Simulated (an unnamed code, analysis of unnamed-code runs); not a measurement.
# A hop of O in LaOF (R-3m), charge +2, part 2 of 4

Aim: the barrier of one jump in LaOF (R-3m) at charge +2: V_O hop (4.0 Å). The model is a cell of 36 host atoms with 1 O taken out; O is the atom that moves.

unnamed code; plane-wave PAW DFT, PBEsol; nudged elastic band between two relaxed defect structures at fixed charge in a uniform background.

So far: Starting point; Relaxation of the start point, charge +2.

### Step 2. Relaxation of the start point, charge +2 (continued)

Level of this step: plane-wave PAW DFT, PBEsol; relaxation of all atoms of a defect supercell at fixed charge in a uniform background (unnamed code).

The steps of the relaxation:

```
step  energy less that of the first step (eV)  largest force component (eV/Å)
   1                                   0.0000                          3.0996
   2                                  -1.9314                          0.9480
   3                                  -2.3829                          0.3437
   4                                  -2.2413                          0.7335
   5                                  -2.4437                          0.1164
   6                                  -2.4163                          0.2022
   7                                  -2.4499                          0.0660
   8                                  -2.4508                          0.0523
   9                                  -2.4481                          0.0892
  10                                  -2.4473                          0.1214
  11                                  -2.4516                          0.0070
```

Relaxation steps 4, 6, 9, 10 were tried and not accepted.

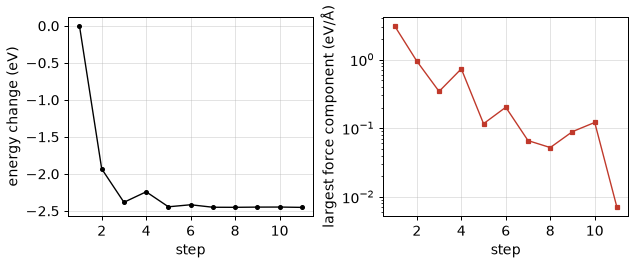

Energy and largest force along the relaxation.

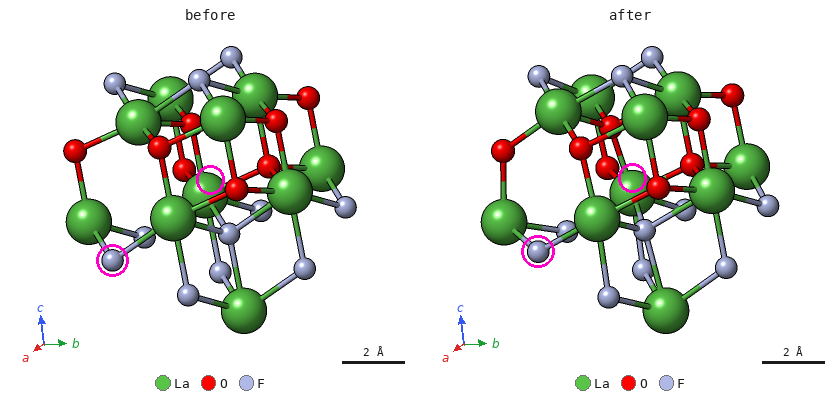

Before and after: the atoms that start within 5 Å of the centre. F11, which moves most, is ringed if it is among them. A ring with no atom in it marks the middle of the ideal hop.

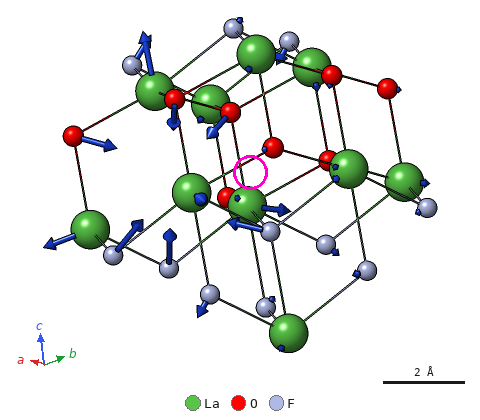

Displacements in the relaxation from the typed sites near the centre, exaggerated, the mean shift taken out; the longest in the cell stands for 0.31 Å. A ring marks the middle of the ideal hop wherever no atom is near it.

The atoms that moved most (Å, from the sites as typed, ahead of the random displacement, the mean shift of all atoms taken out):

```
atom      dx      dy      dz  length
 F11   0.005  -0.251   0.184   0.311
 F28  -0.214   0.129   0.168   0.301
La25  -0.001   0.008   0.274   0.274
 F34   0.178   0.118   0.100   0.236
 O22  -0.167  -0.120  -0.106   0.231
 O10  -0.003   0.183  -0.127   0.223
 O27   0.152  -0.088  -0.124   0.215
La20   0.163   0.129  -0.034   0.211
```

Final coordinates:

```xyz
35
Lattice="-4.0132 6.9511 0.0000 -12.0397 0.0000 0.0000 -2.0066 1.1585 6.6894" Properties=species:S:1:pos:R:3 pbc="T T T"
La   -1.9796    1.1872    1.4981
La   -6.0187    3.4662    5.2182
O    -3.9744    2.3669    5.8206
O    -4.0342    2.3050    0.8786
F    -1.9794    1.1769    4.0946
F    -6.0942    3.3895    2.7166
La   -5.9869    1.1704    1.4782
La  -10.0865    3.2988    5.1425
O    -8.0595    2.3024    5.8071
O    -8.0311    2.5004    0.7492
F    -6.0167    0.9074    4.2869
F   -10.0503    3.4490    2.6186
La  -10.0398    1.1589    1.4531
La  -14.0417    3.5151    5.1628
O   -12.0370    2.2901    5.7962
O   -12.0358    2.3255    0.8484
F   -10.0467    1.1204    4.0630
F   -14.0010    3.4982    2.5870
La   -3.9980    4.6354    1.5112
La   -7.8659    7.0803    5.1506
O    -6.0069    5.7908    5.8077
O    -6.1887    5.6722    0.7707
F    -4.0212    4.6126    4.0792
F    -8.0191    6.9999    2.6251
La   -8.0299    4.6421    1.7833
La  -12.1794    7.0141    5.1192
O    -9.8836    5.7040    0.7526
F    -8.2424    4.7631    4.2707
F   -12.0036    7.0117    2.4995
La  -12.0108    4.6353    1.4832
La  -16.0842    6.9004    5.1720
O   -14.0428    5.8251    5.8142
O   -14.0669    5.7659    0.8675
F   -11.8638    4.7522    4.2026
F   -16.0929    6.9422    2.5350
```

Neighbours of O15 at the end:

```
atom  distance (Å)
 La8         2.291
La13         2.346
La31         2.423
La14         2.433
  F5         2.840
 F17         2.887
 O33         2.910
 O16         2.912
 O10         2.927
 F34         2.938
```

Numbers from this step:

```
free energy                                                                                       : -89803.9609 eV
r.m.s. move of the farther half of the atoms                                                      : 0.1112 Å
largest move from the ideal geometry of this structure, a common shift of the far atoms taken out : 0.2958 Å
```

The relaxation gained 2.452 eV and ended with a largest force component of 0.0070 eV/Å.

### Step 3. Relaxation of the end point, charge +2

The end point is relaxed in the same cell and settings, so that the two energies compare. Atoms more than 3.2 Å from the middle of the hop start where the first relaxation left them, the nearer ones on or close to their ideal places, with small random displacements.

qp2.end/input.yaml

```yaml
crystal:
  lattice:
    - [-4.01323028, 6.95111875, 0.0]
    - [-12.03969085, 0.0, 0.0]
    - [-2.00661514, 1.15851979, 6.68937332]
  atoms:
    - { symbol: La, position: [0.13663053, 0.08095804, 0.22313842] }
    - { symbol: La, position: [0.37181122, 0.24535615, 0.77926992] }
[... 5 atom lines left out ...]
    - { symbol: La, position: [0.37087889, 0.58058593, 0.77472663] }
    - { symbol: O, position: [0.18970468, 0.46089715, 0.86730106] }
    - { symbol: O, position: [0.3115528, 0.5410352, 0.13068319] }
[... 1 atom line left out ...]
    - { symbol: F, position: [0.43409602, 0.62422687, 0.39065665] }
    - { symbol: La, position: [0.12912111, 0.7527474, 0.22527337] }
    - { symbol: La, position: [0.37087889, 0.91391926, 0.77472663] }
    - { symbol: O, position: [0.688649, 0.459099, 0.868105] }
[... 9 atom lines left out ...]
    - { symbol: La, position: [0.62912111, 0.41941407, 0.22527337] }
    - { symbol: La, position: [0.87087889, 0.58058593, 0.77472663] }
    - { symbol: O, position: [0.80500748, 0.53323706, 0.11169577] }
    - { symbol: F, position: [0.58198988, 0.38360717, 0.63762494] }
[... 5 atom lines left out ...]
    - { symbol: F, position: [0.56449263, 0.70966176, 0.6130442] }
    - { symbol: F, position: [0.93872945, 0.95998464, 0.3781589] }
total_charge: 2
basis:
  ecutwfc: 420
  xc_grid: 2
hamiltonian:
  xc: pbesol
kpoints:
  mp_grid: { grid: [1, 1, 1] }
scf:
  occupations: { method: fixed }
  max_iter: 100
output:
  forces: true
relax:
  f_tol: 0.02
  max_steps: 70
  random_displacement: { amplitude: 0.01, seed: 8199 }
```

On the command line:

```sh
dft run input.yaml --threads 4 --pin off --max-ram 7536MiB --backend cpu --events-out ev --progress --plain --runs-dir out
```

Numbers of over 12 decimals in the logs are rounded to 6 here.

The log of the run:

```text
[...]
Crystal: 35 atoms, lattice volume = 559.829 Å³
Basis set: ecut = 420 eV, 10937 PW (Γ), exchange–correlation on 108×162×96 points (8 copies of the dense FFT grid, shifted against one another)
Bands: 175, of which v1, the nominal top of the filled ones, is band 140 counted from 1 (139 counted from 0)
Symmetry: 1 space group operations
k-points: 1
[...]
SCF iter   1: F=—  HF=-89801.841943 eV  |F-HF|=—  |Δ(HF+E_count)|=         —  Δρ=1.27e-2  dr2=3.94e0  ethr=1.77e-3  ⟨swp⟩=6.0  Hψ=624  notcnv=0  defer=33
[...]
SCF iter   9: F=-89800.625430 eV  HF=-89800.625429 eV  |F-HF|=7.61e-7  |Δ(HF+E_count)|=   2.03e-7  Δρ=3.13e-5  dr2=5.62e-6  ethr=3.57e-9  ⟨swp⟩=3.0  Hψ=717  notcnv=0
SCF 1 converged in 9 iterations: F = -89800.625430 eV  dr2 = 5.62e-6
[...]
- { symbol: F, position: [0.080484, 0.717591, 0.637564] }
    - { symbol: F, position: [0.447845, 0.951677, 0.372886] }
    - { symbol: La, position: [0.632099, 0.086644, 0.216382] }
    - { symbol: La, position: [0.878625, 0.244341, 0.771000] }
    - { symbol: O, position: [0.686646, 0.126039, 0.865574] }
    - { symbol: O, position: [0.814948, 0.206502, 0.125923] }
    - { symbol: F, position: [0.561707, 0.045535, 0.606522] }
    - { symbol: F, position: [0.940384, 0.284494, 0.386069] }
    - { symbol: La, position: [0.634956, 0.415086, 0.223169] }
    - { symbol: La, position: [0.870282, 0.579325, 0.779354] }
    - { symbol: O, position: [0.811499, 0.542261, 0.130653] }
    - { symbol: F, position: [0.568967, 0.372352, 0.611122] }
    - { symbol: F, position: [0.921756, 0.630739, 0.405319] }
    - { symbol: La, position: [0.633129, 0.749024, 0.220221] }
    - { symbol: La, position: [0.848098, 0.926431, 0.767914] }
    - { symbol: O, position: [0.688021, 0.794857, 0.867411] }
    - { symbol: O, position: [0.842670, 0.867001, 0.111208] }
    - { symbol: F, position: [0.525219, 0.717446, 0.640011] }
    - { symbol: F, position: [0.932602, 0.958251, 0.390548] }
[key lines of the parts left out:]
SCF converged after 6 iterations
Free energy (F): -89803.960921 eV
Fermi energy:    8.208917 eV
```

Elapsed: 13 s, on 4 threads of Intel Xeon Platinum 8488C (Sapphire Rapids), shared host; peak memory 0.76 GiB; 46 s of CPU time.

Relaxation path:

```
step  energy less that of the first step (eV)  largest force component (eV/Å)
   1                                   0.0000                          3.2634
   2                                  -2.5301                          0.9203
   3                                  -3.2574                          0.2231
   4                                  -3.2740                          0.3093
   5                                  -3.3288                          0.0937
   6                                  -3.3345                          0.0389
   7                                  -3.3275                          0.1012
   8                                  -3.3353                          0.0236
   9                                  -3.3355                          0.0089
```

Relaxation step 7 was tried and not accepted.

The atoms that moved most (Å, from the sites as typed, ahead of the random displacement):

```
atom      dx      dy      dz  length
 F17  -0.203   0.157   0.207   0.329
 F28   0.242  -0.121  -0.178   0.324
 F11  -0.012   0.219  -0.208   0.302
 F34   0.011  -0.242   0.180   0.301
 F29  -0.111  -0.156   0.217   0.289
La13   0.004   0.018   0.270   0.271
 O33   0.015   0.199  -0.119   0.233
 O27  -0.172   0.067   0.126   0.224
```

Neighbours of O15 at the end:

```
atom  distance (Å)
 La8         2.339
La25         2.367
La20         2.376
La26         2.398
 F11         2.842
 O22         2.843
 F28         2.895
 O27         2.921
 F34         2.942
```

Numbers from this step:

```yaml
free_energy: -89803.9609 eV
r_m_s_move_of_the_farther_half_of_the_atoms: 0.1098 Å
largest_move_from_the_ideal_geometry_of_this_structure_a_common_shift_of_the_far_atoms_taken_out: 0.3233 Å
```

The relaxation gained 3.335 eV and ended with a largest force component of 0.0089 eV/Å. The end lies within 1 meV of the start.

(Part 2 of 4 ends here.)

[Logs are printed without paths, hosts, clocks, repeated set-up lines and the standing remarks that a program may print on its own settings, such as how far it seeks lower states.]

[Hosts, paths, dates, database ids (printed as entryN), source tags and the programs' standing remarks are cut or masked in the printed files.]
